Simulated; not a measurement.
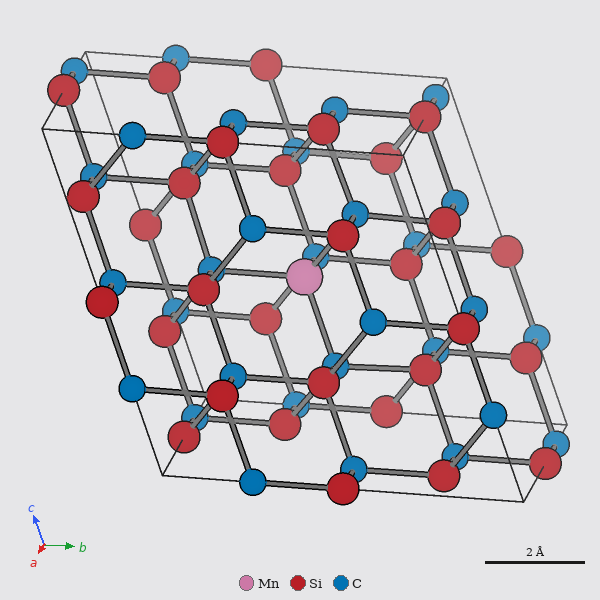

Structure drawing (ball-and-stick), viewed from a general direction. The lines enclose the supercell; boundary atoms appear with their images. The host is SiC, in a cell of 32 sites, and the cell is neutral.

> Where does the cell differ from the host, and how?

Manganese on a silicon site (a substitutional impurity). It is bonded to four C in a tetrahedral arrangement at about 2.0 Å.

Electronic-structure method: unnamed code, DFT PBE, scalar-relativistic, plane waves, PAW. Parameters: a cutoff energy of 420 eV, k-grid 4×4×4, Gaussian smearing of 0.01 eV, collinear spins.

> Is the defect spin-polarised?

Yes, 3.0 μB in the cell.

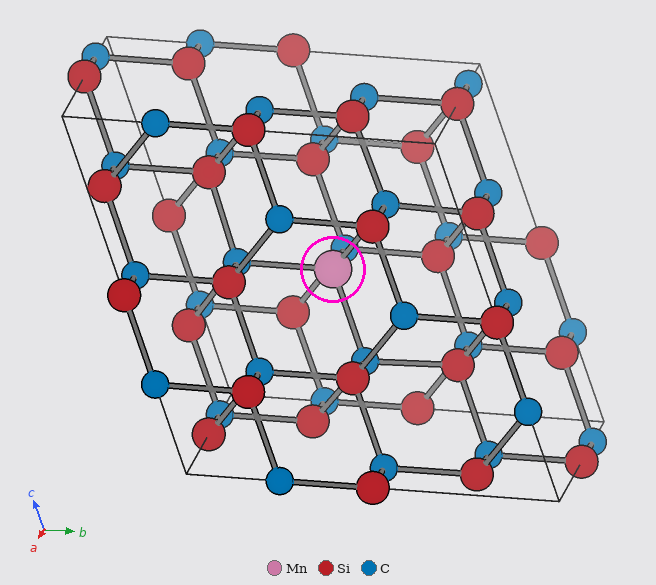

The same cell with a ring at the defect's site.

The atoms were relaxed in the host's cell with DFT PBE, scalar-relativistic, plane waves, PAW.

Run time: the PBE relaxation behind this (32 atoms in its input) took 75 s of wall time on 4 threads of Arm Neoverse V1, with a peak memory of 1.3 GiB. The machine was shared with other jobs. The program was a development build.
